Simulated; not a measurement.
## Field-gradient calculation, with input and output: Na2CaMgP2O8

System: Na2CaMgP2O8 (14 atoms in the cell).
Method: DFT, PBE, plane waves, PAW, no spin polarisation.

Figures and captions count atoms from 1; the log counts them from 0 in places.

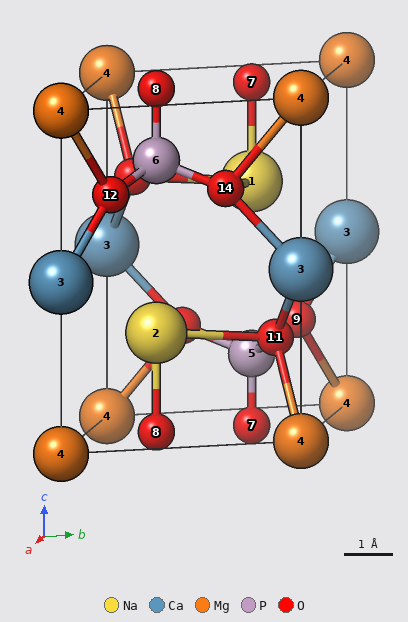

Figure 1. The input geometry (ball-and-stick view of the cell of the calculation, seen slightly off an axis; atoms are numbered from 1 in the order of the input).

Input file
```yaml
crystal:
  lattice:
    - [5.309, 0.0, 0.0]
    - [-2.6545, 4.5977288687, 0.0]
    - [0.0, 0.0, 7.237]
  atoms:
    - { symbol: Na, position: [0.3333333333, 0.6666666667, 0.6961290708] }
    - { symbol: Na, position: [0.6666666667, 0.3333333333, 0.3038709292] }
    - { symbol: Ca, position: [0.0, 0.0, 0.5] }
    - { symbol: Mg, position: [0.0, 0.0, 0.0] }
    - { symbol: P, position: [0.3333333333, 0.6666666667, 0.1941631636] }
    - { symbol: P, position: [0.6666666667, 0.3333333333, 0.8058368364] }
    - { symbol: O, position: [0.3333333333, 0.6666666667, -0.0148036025] }
    - { symbol: O, position: [0.6666666667, 0.3333333333, 1.0148036025] }
    - { symbol: O, position: [0.173764309, 0.826235691, 0.2703211695] }
    - { symbol: O, position: [0.173764309, 0.347528618, 0.2703211695] }
    - { symbol: O, position: [0.652471382, 0.826235691, 0.2703211695] }
    - { symbol: O, position: [0.826235691, 0.173764309, 0.7296788305] }
    - { symbol: O, position: [0.347528618, 0.173764309, 0.7296788305] }
    - { symbol: O, position: [0.826235691, 0.652471382, 0.7296788305] }
kpoints:
  mp_grid: { grid: [5, 5, 3] }
scf:
  occupations: { method: fermi_dirac, width: 0.02 }
  convergence: { dr2_threshold: 1.0e-05 }
  eigensolver: { kind: davidson }
hamiltonian:
  xc: pbe
  pseudopotentials: { kind: paw, frozen_core: stored }
output:
  forces: true
  stress: true
  populations: true
  efg:
    quadrupole_moments_barn: { Na: 0.104, Ca: -0.0408, Mg: 0.1994, O: -0.02558 }
```

Launched with:
```bash
dft run input.yaml --threads 1 --pin off --max-ram 3072MiB --backend cpu --events-out ev --progress --plain --runs-dir out
```

Log
```
Warning: scf.convergence.dr2_threshold = 1e-5 eV is looser than this run's default, which is 1e-7 eV or tighter. The error in the forces grows as the threshold's square root, so leave the key out unless less accurate forces are enough
Warning: output.stress: scf.convergence.dr2_threshold = 1e-5 eV is looser than the 1.4e-9 eV advised for a printed stress (1e-10 eV for each atom of the cell: 14). What an SCF threshold leaves in a stress goes as its square root, and in the free energy as the threshold itself, and one threshold admits the most on a small cell: of the crystals measured, under no hybrid functional and no lock of the moments, on runs that ended without the residual-converged pass, on stresses that held no estimate of that error, the worst erred by over 100 MPa in a component at 1e-7 eV an atom and by under 5 at 1e-10. Set scf.convergence.dr2_threshold to 1.4e-9 eV or tighter. The threshold is an SCF's pass mark: one that does not reach it within its budget of iterations ends unconverged, or closes short of it on a stop that the run arms, and scf.convergence.dr2_threshold's page says what that costs each kind of run
Engine: dft, x86_64-unknown-linux-gnu
Pseudopotentials: kind: paw
Pseudopotential: Na, paw, valence charge 9, recommended cutoff 420 eV (normal), Na.paw
Pseudopotential: Ca, paw, valence charge 10, recommended cutoff 420 eV (normal), Ca.paw
Pseudopotential: Mg, paw, valence charge 10, recommended cutoff 420 eV (normal), Mg.paw
Pseudopotential: P, paw, valence charge 5, recommended cutoff 420 eV (normal), P.paw
Pseudopotential: O, paw, valence charge 6, recommended cutoff 420 eV (normal), O.paw
Functional definition: PBE
  parameter kappa = 0.804
  parameter beta = 0.06672455060314922
  exchange = pbe_x(kappa = kappa, mu = beta*pi^2/3)
  correlation = pbe_c(beta = beta)
Crystal: 14 atoms, lattice volume = 176.650 Å³
Basis set: ecut = 420 eV, 3439 PW (Γ), exchange–correlation on 72×72×100 points (8 copies of the dense FFT grid, shifted against one another)
Bands: 62, of which v1, the nominal top of the filled ones, is band 48 counted from 1 (47 counted from 0)
Symmetry: 12 space group operations
Space group: P-3m1 (ITA 164), of the structure as read, at distance tolerance 5.6e-5 Å
k-points: 12 of 75
Non-local potential: Na, projectors of the file, l = 0: 3, l = 1: 2, l = 2: 1
Non-local potential: Ca, projectors of the file, l = 0: 3, l = 1: 2, l = 2: 2
Non-local potential: Mg, projectors of the file, l = 0: 3, l = 1: 2, l = 2: 1
Non-local potential: P, projectors of the file, l = 0: 2, l = 1: 2, l = 2: 2
Non-local potential: O, projectors of the file, l = 0: 2, l = 1: 2, l = 2: 1
PAW form: soft (Blöchl's): semilocal exchange-correlation on the pseudo side does not see the compensation charge
PAW one-centre angular grid: Na, 110 points (default); XC on 64 Gauss nodes
PAW one-centre angular grid: Ca, 110 points (default); XC on 64 Gauss nodes
PAW one-centre angular grid: Mg, 110 points (default); XC on 64 Gauss nodes
PAW one-centre angular grid: P, 110 points (default); XC on 64 Gauss nodes
PAW one-centre angular grid: O, 110 points (default); XC on 64 Gauss nodes
Initial density: superposition of atomic densities (neutral atoms: chi_scale 0, normalization atom), corrected by the library's trained network
Initial wavefunctions: pseudopotential atomic-orbital guess
Functional: x = pbe(κ = 0.804, μ = 0.2195149727645171), c = pbe(β = 0.06672455060314922)
SCF iter   1: F=—  HF=-12777.396453 eV  |F-HF|=—  |Δ(HF+E_count)|=         —  Δρ=1.99e-3  dr2=1.18e-2  ethr=1.77e-3  ⟨swp⟩=13.2  Hψ=3990  notcnv=0
preconditioner: auto → Resta (q_TF=auto, 2.465 Å⁻¹)  ε∞=3.1  [insulator: Δε(μ)=3.236 eV  Ē_g=17.653 eV  σ=0.020 eV  W_gap=1.00  n_scr=40 (ndim 8)  ℏωp=25.3 eV  f_vac=0.063  D(μ)=0.00/eV (n_scr^D=0)  ε∞_Penn≈3.1]
SCF iter   2: F=—  HF=-12777.396919 eV  |F-HF|=—  |Δ(HF+E_count)|=   4.66e-4  Δρ=1.05e-3  dr2=3.45e-3  ethr=1.23e-5  ⟨swp⟩=7.5  Hψ=2120  notcnv=0  defer=5
iter 3 solved again at ethr=3.24e-7 eV; its pass at ethr=3.59e-6 eV (dr2=3.11e-4 eV) is discarded
SCF iter   3: F=—  HF=-12777.398309 eV  |F-HF|=—  |Δ(HF+E_count)|=   1.39e-3  Δρ=4.12e-4  dr2=3.20e-4  ethr=3.24e-7  ⟨swp⟩=2.0  Hψ=3338  notcnv=0
SCF iter   4: F=—  HF=-12777.398326 eV  |F-HF|=—  |Δ(HF+E_count)|=   1.68e-5  Δρ=1.85e-4  dr2=6.23e-5  ethr=3.24e-7  ⟨swp⟩=3.4  Hψ=1659  notcnv=0
iter 5 did not close the SCF: its close was put off for the readings that it lacked (scf_convergence_deferred on its scf_iter line)
SCF iter   5: F=-12777.398347 eV  HF=-12777.398348 eV  |F-HF|=1.03e-6  |Δ(HF+E_count)|=   2.16e-5  Δρ=5.95e-5  dr2=5.97e-6  ethr=6.49e-8  ⟨swp⟩=3.0  Hψ=1537  notcnv=0
SCF iter   6: F=-12777.398349 eV  HF=-12777.398349 eV  |F-HF|=7.13e-8  |Δ(HF+E_count)|=   1.46e-6  Δρ=2.41e-5  dr2=8.29e-7  ethr=6.22e-9  ⟨swp⟩=3.0  Hψ=1648  notcnv=0
SCF 1 converged in 6 iterations: F = -12777.398349 eV  dr2 = 8.29e-7
  Residual-converged pass: ⟨swp⟩=3.0  Hψ=1470  notcnv=0  max |occ|·‖R‖ = 6.6e-5 eV (tolerance 6.7e-5 eV)  dr2=8.62e-7  dr2_onsite=4.66e-8  max |Δocc| = 0.0e0
  greatest PAW one-centre occupation: 1.000 electrons in one spin orbital (limit 2), on the Mg atom at site 3 (counted from 0), in its partial waves of l = 0
```

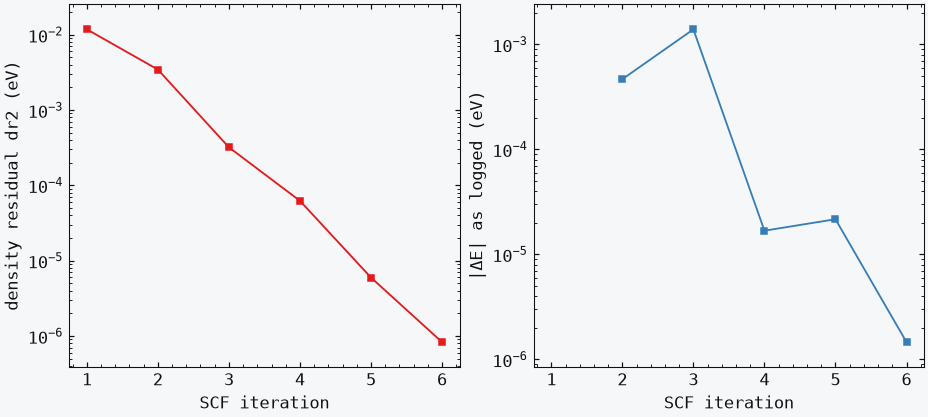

Figure 2. Convergence of the self-consistent field: density residual dr2 and size of the energy change against the SCF iteration. The residual falls at every step.

```
SCF converged after 6 iterations
Free energy (F): -12777.398349 eV
Harris-Foulkes:  -12777.398349 eV  (|F-HF|=7.13e-8)
Internal energy: -12777.398349 eV  (E = F + TS)
E sigma→0 (E₀):  -12777.398349 eV
Fermi energy:    6.414655 eV
--- Per-component energies (eV) ---
  E_band       = -1014.896660
  E_kinetic    = 2175.491009
  E_local      = -7819.124490  (includes V_loc(G=0)·N_el)
  E_nonlocal   = 833.527941
  E_hartree    = 2736.217441
  E_xc         = -968.458969
  E_vxc        = -1197.833306  (∫ρ·V_xc dr)
  E_paw        = -4084.295298  (= ΣΔE_a)
  E_vpaw       = -479.379156  (= ΣTr[D̂ρ^β])
  E_aug_tail   = 0.019895  (compensation charges beyond the density's cutoff)
  E_ewald      = -5650.775878
  E_smearing   = -0.000000  (= −TS)
  E_closure    = -0.000000  (closes the sum)
  Σ components = -12777.398349   (vs F -12777.398349, Δ=0.00e0)
--- Forces (eV/Å), atoms counted from 1 ---
  atom   1  Na     0.00000000    -0.00000000    -0.01073355
  atom   2  Na     0.00000000     0.00000000     0.01073355
  atom   3  Ca     0.00000000    -0.00000000     0.00000000
  atom   4  Mg     0.00000000     0.00000000     0.00000000
  atom   5  P      0.00000000     0.00000000     0.00027020
  atom   6  P      0.00000000    -0.00000000    -0.00027020
  atom   7  O      0.00000000    -0.00000000     0.00411438
  atom   8  O      0.00000000     0.00000000    -0.00411438
  atom   9  O      0.00815985    -0.00471109     0.01825794
  atom  10  O      0.00000000     0.00942218     0.01825794
  atom  11  O     -0.00815985    -0.00471109     0.01825794
  atom  12  O     -0.00815985     0.00471109    -0.01825794
  atom  13  O      0.00815985     0.00471109    -0.01825794
  atom  14  O      0.00000000    -0.00942218    -0.01825794
  max |Σ_I F_I| component: 1.91e-17 eV/Å
--- Stress (GPa, compression-positive) ---
        2.098058       0.000000      -0.000000
       -0.000000       2.098058      -0.000000
       -0.000000      -0.000000      -4.113173
  P = ⅓ Tr σ = 0.0276 GPa (0.276 kbar)
--- PAW observables at the nuclei: V_zz in 10²¹ V/m², potentials from the cell's mean, atoms counted from 1 ---
  atom   1  Na V_zz =    -0.626746   η = 0.0000   by run symmetry: allowed   C_q = -1.5761 MHz
            electrostatic potential = -978.240186 V   contact ρ = none
  atom   2  Na V_zz =    -0.626746   η = 0.0000   by run symmetry: allowed   C_q = -1.5761 MHz
            electrostatic potential = -978.240186 V   contact ρ = none
  atom   3  Ca V_zz =    -5.068495   η = 0.0000   by run symmetry: allowed   C_q = +5.0003 MHz
            electrostatic potential = -2213.583182 V   contact ρ = none
  atom   4  Mg V_zz =    -1.183152   η = 0.0000   by run symmetry: allowed   C_q = -5.7045 MHz
            electrostatic potential = -1098.100444 V   contact ρ = none
  atom   5  P  V_zz =    -2.417118   η = 0.0000   by run symmetry: allowed
            electrostatic potential = -1489.565596 V   contact ρ = none
  atom   6  P  V_zz =    -2.417118   η = 0.0000   by run symmetry: allowed
            electrostatic potential = -1489.565596 V   contact ρ = none
  atom   7  O  V_zz =    +8.030339   η = 0.0000   by run symmetry: allowed   C_q = -4.9669 MHz
            electrostatic potential = -621.587768 V   contact ρ = none
  atom   8  O  V_zz =    +8.030339   η = 0.0000   by run symmetry: allowed   C_q = -4.9669 MHz
            electrostatic potential = -621.587768 V   contact ρ = none
  atom   9  O  V_zz =    +7.873456   η = 0.3809   by run symmetry: allowed   C_q = -4.8699 MHz
            electrostatic potential = -620.756044 V   contact ρ = none
  atom  10  O  V_zz =    +7.873456   η = 0.3809   by run symmetry: allowed   C_q = -4.8699 MHz
            electrostatic potential = -620.756044 V   contact ρ = none
  atom  11  O  V_zz =    +7.873456   η = 0.3809   by run symmetry: allowed   C_q = -4.8699 MHz
            electrostatic potential = -620.756044 V   contact ρ = none
  atom  12  O  V_zz =    +7.873456   η = 0.3809   by run symmetry: allowed   C_q = -4.8699 MHz
            electrostatic potential = -620.756044 V   contact ρ = none
  atom  13  O  V_zz =    +7.873456   η = 0.3809   by run symmetry: allowed   C_q = -4.8699 MHz
            electrostatic potential = -620.756044 V   contact ρ = none
  atom  14  O  V_zz =    +7.873456   η = 0.3809   by run symmetry: allowed   C_q = -4.8699 MHz
            electrostatic potential = -620.756044 V   contact ρ = none
--- Band table (eV; the first three rows and the last of 12) ---
  k-point 0: bands = ["-70.6802", "-44.9005", "-44.9003", "-37.4519", "-37.4519", "-37.3886", "-33.1973", "-16.8653", "-16.8533", "-16.8217", "-16.8217", "-16.8201", "-16.8201", "-15.3467", "-15.1923", "-14.5125", "-14.5125", "-13.9818", "-12.5738", "-12.5738", "-12.3811", "-12.3591", "-12.3591", "-12.1616", "-2.9302", "-2.4142", "-0.2657", "-0.2657", "-0.0714", "0.2649", "0.2985", "0.2985", "1.9201", "2.0951", "2.0951", "2.1675", "2.1675", "2.8899", "2.8899", "3.0201", "3.5994", "3.5994", "4.5101", "4.5101", "4.6892", "4.7436", "4.7436", "4.7464", "8.0038", "10.3629", "11.1491", "11.1491", "12.2681", "12.5516", "12.7687", "13.3571", "13.3571", "13.6761", "13.7294", "13.7294", "14.0265", "14.0265"]
  k-point 1: bands = ["-70.6802", "-44.9005", "-44.9003", "-37.4519", "-37.4519", "-37.3886", "-33.1973", "-16.8660", "-16.8564", "-16.8216", "-16.8216", "-16.8202", "-16.8202", "-15.4247", "-15.0672", "-14.5124", "-14.5124", "-14.0400", "-12.5757", "-12.5757", "-12.3574", "-12.3574", "-12.3198", "-12.2100", "-2.8608", "-2.5081", "-0.1442", "-0.1442", "-0.1349", "0.1415", "0.1415", "0.4355", "1.8727", "1.8727", "2.1020", "2.4263", "2.4263", "2.6382", "2.9750", "2.9750", "3.5939", "3.5939", "4.4646", "4.4646", "4.6977", "4.7092", "4.7092", "4.7379", "8.6029", "9.7611", "11.0505", "11.0505", "11.7807", "12.2755", "13.2100", "13.2100", "13.6789", "13.7996", "13.7996", "14.3159", "14.3159", "14.5481"]
  k-point 2: bands = ["-70.6802", "-44.9005", "-44.9003", "-37.4519", "-37.4519", "-37.3886", "-33.1972", "-16.8642", "-16.8540", "-16.8295", "-16.8260", "-16.8240", "-16.8205", "-15.2685", "-15.1993", "-14.5132", "-14.4306", "-14.1405", "-12.5717", "-12.5365", "-12.4718", "-12.3600", "-12.3066", "-12.1850", "-2.6739", "-2.3049", "-0.2008", "-0.1367", "-0.0738", "0.0397", "0.3584", "0.4164", "1.7865", "2.0577", "2.1609", "2.2189", "2.2620", "2.7602", "2.9240", "2.9892", "3.1808", "3.5231", "4.3730", "4.4146", "4.4753", "4.5525", "4.5837", "4.7795", "8.4737", "10.6074", "10.9552", "11.3426", "12.2588", "12.8756", "13.2217", "13.2557", "13.2891", "13.3870", "13.8108", "13.8644", "14.2166", "14.3979"]
  k-point 11: bands = ["-70.6802", "-44.9004", "-44.9004", "-37.4519", "-37.4519", "-37.3886", "-33.1971", "-16.8644", "-16.8627", "-16.8369", "-16.8363", "-16.8289", "-16.8259", "-15.1583", "-15.0560", "-14.6009", "-14.4323", "-14.2460", "-12.7781", "-12.5328", "-12.4192", "-12.3413", "-12.2618", "-12.2159", "-2.0798", "-1.9192", "-0.5268", "-0.1641", "0.1614", "0.4004", "0.4900", "0.5776", "1.3501", "1.8735", "1.9407", "2.3332", "2.4597", "2.4802", "2.7257", "2.8383", "2.9716", "3.2437", "3.8898", "3.9762", "4.3454", "4.4440", "4.4516", "4.6227", "10.1582", "10.5807", "10.7217", "11.5416", "11.9492", "12.3970", "12.8762", "13.2725", "13.6922", "13.7182", "14.0617", "14.7333", "14.9369", "15.1152"]
--- Löwdin populations: 14 sites ---
  site symbol       q [e]
     0     Na      8.2510
     1     Na      8.2510
     2     Ca      8.2674
     3     Mg      8.3566
     4      P      2.9225
     5      P      2.9225
     6      O      6.9335
     7      O      6.9335
     8      O      6.9923
     9      O      6.9923
    10      O      6.9923
    11      O      6.9923
    12      O      6.9923
    13      O      6.9923
  spilling = 0.012586 (of n_electrons = 96.000000)
```

File populations.tsv
```
# site	symbol	l	j	q
# orbitals = lowdin
# n_electrons = 96.000000
# spilling = 0.012586
0	Na	0_2S	-	1.991300
0	Na	0_3S	-	0.263493
0	Na	1_2P	-	5.996238
1	Na	0_2S	-	1.991300
1	Na	0_3S	-	0.263493
1	Na	1_2P	-	5.996238
2	Ca	0_3S	-	1.980824
2	Ca	0_4S	-	0.300832
2	Ca	1_3P	-	5.985737
3	Mg	0_2S	-	1.997612
3	Mg	0_3S	-	0.359274
3	Mg	1_2P	-	5.999762
4	P	0_3S	-	0.797102
4	P	1_3P	-	2.125397
5	P	0_3S	-	0.797102
5	P	1_3P	-	2.125397
6	O	0_2S	-	1.742631
6	O	1_2P	-	5.190873
7	O	0_2S	-	1.742631
7	O	1_2P	-	5.190873
8	O	0_2S	-	1.757258
8	O	1_2P	-	5.235014
9	O	0_2S	-	1.757258
9	O	1_2P	-	5.235014
10	O	0_2S	-	1.757258
10	O	1_2P	-	5.235014
11	O	0_2S	-	1.757258
11	O	1_2P	-	5.235014
12	O	0_2S	-	1.757258
12	O	1_2P	-	5.235014
13	O	0_2S	-	1.757258
13	O	1_2P	-	5.235014
```

Results in brief

| quantity | value |
| --- | --- |
| outcome | converged |
| space group (tolerance 0.01 Å) | P-3m1 (164) |
| electrons treated | 96 |
| free energy | −12777.3983 eV |
| Fermi energy | 6.415 eV |
| gap on the k-point mesh | 3.22 eV |
| pressure | 0.03 GPa |
| field gradient V_zz (10²¹ V/m²) | Na −0.63, Na −0.63, Ca −5.07, Mg −1.18, P −2.42, P −2.42, O 8.03, O 8.03 (the first 8 of 14 sites) |
| largest force (length of the vector), held atoms and coordinates included | 0.021 eV/Å |
| hardware | 1 thread of Intel Xeon (Sapphire Rapids), 64 GiB of memory available, shared host |
| wall time | 14 s |
| peak memory | 0.5 GiB |

Remarks

Settings chosen away from the usual ones: scf.convergence.dr2_threshold = 1e-05, scf.eigensolver.kind = "davidson". These settings are looser than, or depart from, a standard set-up, so the numbers are not reference values for this system. The source structure is a doubtful database entry. Warnings of the run: the SCF threshold is loose for the printed forces; the SCF threshold is looser than advised for the printed stress.
